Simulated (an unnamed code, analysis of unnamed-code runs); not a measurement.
# The substitutional impurity Ca_B in BN (F-43m) at charge 0, part 2 of 2

How does the lattice of BN (F-43m) respond to Ca_B at charge 0, and which states lie at the filling edge? The model is a cell of 216 host atoms with 1 B taken out and 1 Ca put in.

unnamed code; plane-wave PAW DFT, r2SCAN; relaxation and single points of a defect supercell.

So far: The starting structure; Relaxation, r2SCAN.

## Step 2: Relaxation, r2SCAN (continued)

Level of this step: plane-wave PAW DFT, r2SCAN; relaxation of all atoms of a defect supercell (unnamed code).

Step by step:

| step | energy less that of the first step (eV) | largest force component (eV/Å) |
| --- | --- | --- |
| 1 | 0.0000 | 16.5448 |
| 2 | -18.4773 | 9.3315 |
| 3 | -25.9116 | 3.0110 |
| 4 | -27.3522 | 0.5077 |
| 5 | -27.3882 | 0.0777 |
| 6 | -27.3892 | 0.0638 |
| 7 | -27.3899 | 0.0283 |
| 8 | -27.3906 | 0.0337 |
| 9 | -27.3908 | 0.0317 |
| 10 | -27.3909 | 0.0118 |
| 11 | -27.3909 | 0.0028 |

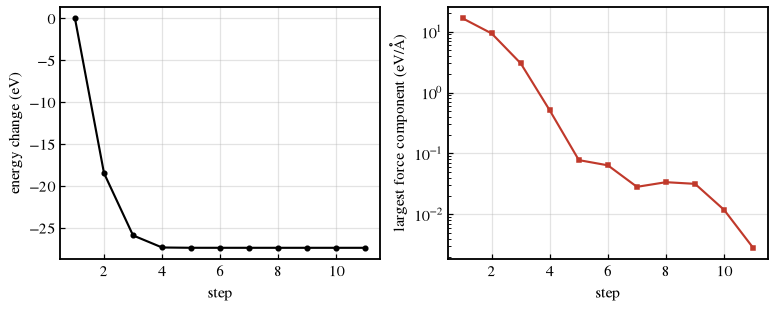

Energy and largest force along the relaxation.

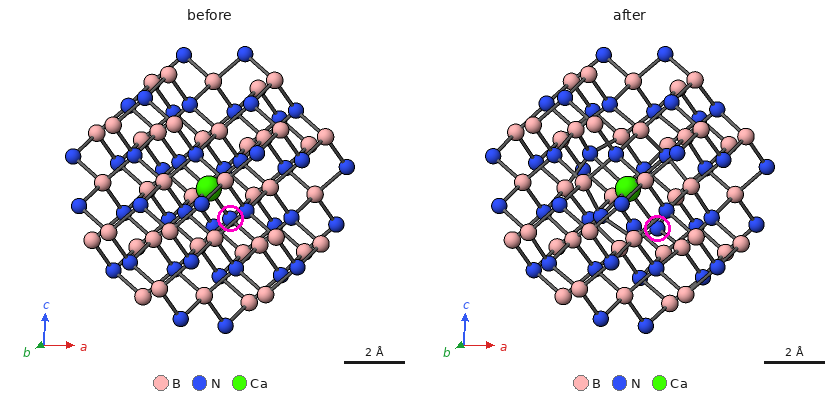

Before and after: the atoms that start within 5 Å of the centre. N112, which moves most, is ringed if it is among them.

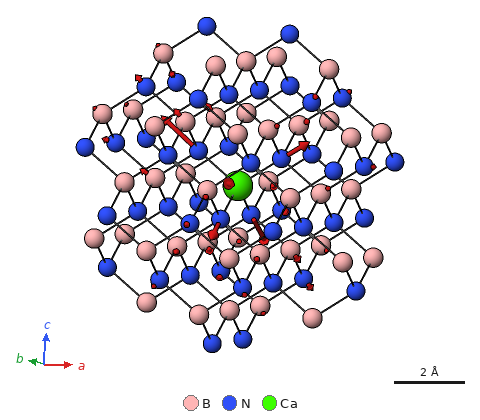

Displacements in the relaxation from the typed sites near the centre, exaggerated; the longest in the cell stands for 0.48 Å.

The atoms that moved most (Å, from the sites as typed, ahead of the random displacement):

| atom | dx | dy | dz | length |
| --- | --- | --- | --- | --- |
| N112 | 0.295 | -0.295 | -0.236 | 0.480 |
| N118 | -0.294 | 0.294 | -0.235 | 0.478 |
| N119 | 0.169 | 0.169 | 0.189 | 0.305 |
| N109 | -0.169 | -0.169 | 0.189 | 0.305 |
| Ca116 | 0.001 | -0.001 | -0.218 | 0.218 |
| B178 | 0.078 | -0.078 | -0.012 | 0.111 |
| B114 | -0.078 | 0.078 | -0.012 | 0.111 |
| B209 | 0.082 | -0.048 | -0.052 | 0.108 |

The largest force component ends at 0.0028 eV/Å, within the tolerance of 0.01 eV/Å. The energy fell by 27.39 eV, counted from the randomly displaced start.

Neighbours of Ca116 at the end:

| atom | distance (Å) |
| --- | --- |
| N112 | 1.927 |
| N118 | 1.927 |
| N119 | 2.002 |
| N109 | 2.003 |
| B209 | 2.499 |
| B131 | 2.499 |
| B139 | 2.499 |
| B137 | 2.500 |

## Step 3: Single point

This run also reports how far each state near the gap is spread, and the spin density at the nuclei.

The input, q0_M1.point/input.yaml:

```yaml
crystal:
  checkpoint: "../q0_M1.relax_smeared.run"
  host: checkpoint
basis:
  ecutwfc: 500
  xc_grid: 2
hamiltonian:
  xc: r2scan
kpoints:
  mp_grid: { grid: [1, 1, 1] }
magnetization:
  spin_polarized: true
  initial_magnetization: 1
  spin_locking: { lock_magnetization: hard }
scf:
  occupations: { method: fermi_dirac, width: 0.01 }
  max_iter: 60
output:
  forces: true
  eigenvalues: true
  charged_corrections:
    epsilon: 4.63
    static_epsilon: 6.92
    defect_position: [0.5, 0.5, 0.666667]
  eigenstates: { localisation: true }
  populations: true
  efg: {}
  band_densities: [{ bands: [v1, v1] }, { bands: [c1, c1] }]
  write_density: true
  write_potential: true
  volumetric_format: npy
checkpoint:
  read: "../q0_M1.relax_smeared.run"
  write: "../q0_M1.point.run"
  compress: false
  write_wavefunctions: false
  write_every: 100000
```

Launch:

```bash
$ dft run input.yaml --threads 12 --pin off --max-ram 56524MiB --backend cuda --events-out ev --progress --plain --runs-dir out
```

Numbers of over 12 decimals in the logs are rounded to 6 here.

Output:

```text
[...]
crystal.checkpoint: the structure is that of <dir>, a `relax` run, at its step 11: its result, under r2scan at a charge of 0 e; 216 atoms read, 0 with a starting moment; crystal.structure_sha256 for t [...]
[...]
Crystal: 216 atoms, lattice volume = 1269.968 Å³
Basis set: ecut = 500 eV, 32231 PW (Γ), exchange–correlation on 160×160×160 points (8 copies of the dense FFT grid, shifted against one another)
Bands: 652, of which v1, the nominal top of the filled ones, is band 436 counted from 1 (435 counted from 0)
[...]
k-points: 1
[...]
SCF iter   1: F=—  HF=-60406.041695 eV  |F-HF|=—  |Δ(HF+E_count)|=         —  Δρ=4.02e-7 (↑3.96e-7 ↓4.02e-7)  dr2=4.40e-9  dr2_τ=1.09e-10  dr2_m=5.99e-11  M=1.000 μB ∫|m|=1.206 μB  β_m=1.20  ethr=1.59 [...]
[...]
SCF 1 converged in 2 iterations: F = -60406.041695 eV  dr2 = 2.50e-9
[...]
SCF converged after 2 iterations
[...]
spilling = 0.004226 (of n_electrons = 871.000000)
--- Band densities, each state counted as filled ---
[...]
```

Run time: 18 s. Hardware: 1 × NVIDIA GB200 with 12 threads of Arm Neoverse V2, shared host; peak memory 2.6 GiB.

States next to the filling edge at the first k-point, on the run's own zero (eigenstates.tsv). The participation number counts the atoms that a state is spread over, of 216; bands count from 0.

| spin | band | energy (eV) | occupation | participation | largest share on | share |
| --- | --- | --- | --- | --- | --- | --- |
| down | 429 | 11.081 | 1.00 | 101.3 | N109 | 0.04 |
| down | 430 | 11.093 | 1.00 | 127.1 | N119 | 0.02 |
| down | 431 | 11.152 | 1.00 | 150.7 | N118 | 0.01 |
| down | 432 | 11.283 | 1.00 | 11.6 | N109 | 0.14 |
| down | 433 | 11.558 | 1.00 | 10.8 | N109 | 0.20 |
| down | 434 | 11.629 | 1.00 | 17.8 | N118 | 0.11 |
| down | 435 | 12.134 | 0.00 | 6.5 | N112 | 0.27 |
| down | 436 | 16.180 | 0.00 | 200.1 | Ca116 | 0.01 |
| down | 437 | 16.203 | 0.00 | 193.7 | Ca116 | 0.01 |
| down | 438 | 16.238 | 0.00 | 199.8 | Ca116 | 0.01 |
| down | 439 | 17.378 | 0.00 | 164.0 | B106 | 0.01 |
| up | 430 | 10.975 | 1.00 | 21.4 | N118 | 0.15 |
| up | 431 | 11.074 | 1.00 | 102.6 | N109 | 0.04 |
| up | 432 | 11.104 | 1.00 | 84.9 | N119 | 0.06 |
| up | 433 | 11.291 | 1.00 | 45.2 | N118 | 0.09 |
| up | 434 | 11.497 | 1.00 | 11.1 | N109 | 0.20 |
| up | 435 | 11.558 | 1.00 | 10.8 | N119 | 0.20 |
| up | 436 | 16.168 | 0.00 | 199.0 | Ca116 | 0.01 |
| up | 437 | 16.195 | 0.00 | 193.4 | Ca116 | 0.01 |
| up | 438 | 16.235 | 0.00 | 199.8 | Ca116 | 0.01 |
| up | 439 | 17.376 | 0.00 | 163.7 | B106 | 0.01 |
| up | 440 | 17.397 | 0.00 | 170.0 | B107 | 0.01 |

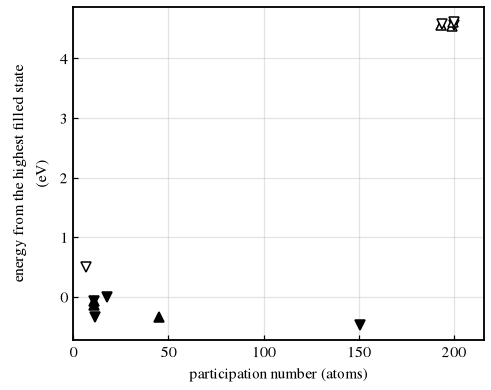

States next to the filling edge at the first k-point: energy against spread. Filled marks are occupied, open marks empty; triangles up and down are the spins.

Under r2SCAN at the zone centre alone, the highest filled state is spin down, spread over 18 of 216 atoms, and the lowest empty one, 0.51 eV above it, is spin down, spread over 6 of 216 atoms.

The largest moments in the atoms' spheres: N112 0.22, N118 0.21, Ca116 0.05, N135 0.02, N205 0.02, N141 0.02 μB.

Contact couplings A = (2/3) μ0 ge μB gN μN ρs / (2S h), for each element's most abundant magnetic isotope:

| atom | isotope | distance from the centre (Å) | contact spin density (e/Å³) | A (MHz) |
| --- | --- | --- | --- | --- |
| N112 | 14N | 2.04 | 0.392 | 18.8 |
| N118 | 14N | 2.04 | 0.381 | 18.3 |
| B209 | 11B | 2.65 | -0.0631 | -13.4 |
| B131 | 11B | 2.65 | -0.0631 | -13.4 |
| B139 | 11B | 2.65 | -0.0623 | -13.2 |
| B137 | 11B | 2.65 | -0.0623 | -13.2 |
| B178 | 11B | 2.66 | -0.0429 | -9.1 |
| B114 | 11B | 2.66 | -0.0422 | -9.0 |
| Ca116 | 43Ca | 0.22 | -0.147 | 6.6 |
| N135 | 14N | 4.02 | 0.115 | 5.5 |

From the caveats of place-levels on the r2SCAN run of this state at the zone centre alone, each cut to its opening words:

- charge 0 (1 μB): its only k-point is the zone centre, where a defect's energies can be off by tenths of an eV or more
- charge 0 (1 μB): flagged: stability check not made

## Step 4: Summary of results

| Property | Result |
| --- | --- |
| charge | 0 |
| total moment | 1.00 μB, locked in the input |
| energy gained in the first finished relaxation of this state as set up | 27.39 eV, from the randomly displaced start |
| largest displacement from the ideal sites | 0.48 Å |
| neighbours of Ca116 | N 1.93, N 1.93, N 2.00, N 2.00, B 2.50, B 2.50, B 2.50, B 2.50 Å |
| move of Ca116 off its site | 0.22 Å |
| highest filled state at the first k-point | spin down, spread over 18 of 216 atoms |
| lowest empty state at the first k-point | 0.51 eV above it, spin down, spread over 6 of 216 atoms |
| largest moment in an atom's sphere | 0.22 μB on N112; 1 other comes within a tenth of that |
| largest contact hyperfine coupling | 18.8 MHz (14N, N112) |

At charge 0 the cell relaxes by 27.39 eV from its start (a figure that depends in part on that start) in its first finished relaxation; after the last one (r2SCAN) atoms stand up to 0.48 Å from the ideal sites; at the first k-point the highest filled state is spread over 18 of 216 atoms and the lowest empty one lies 0.51 eV above it. place-levels (r2SCAN) holds charge 0 at 1 μB, and puts (0/−1) at 1.02 eV above the valence top, with a gap of 5.00 eV. The energy fell by 27.391 eV from the randomly displaced start; against the sites as typed, N112 ends farthest off, by 0.48 Å. What this leaves open: r2SCAN makes the gap too small and tends to spread out bound carriers.

[Logs are printed without paths, hosts, clocks, repeated set-up lines and the standing remarks that a program may print on its own settings, such as how far it seeks lower states.]

[Hosts, paths, dates, database ids (printed as entryN), source tags and the programs' standing remarks are cut or masked in the printed files.]

[A defect's name tells the site on which it was built; relaxed atoms can leave that site.]

[For some hosts the program warned that the k-mesh of the response run may be too coarse for force constants and the static dielectric constant; such warnings are not shown here.]
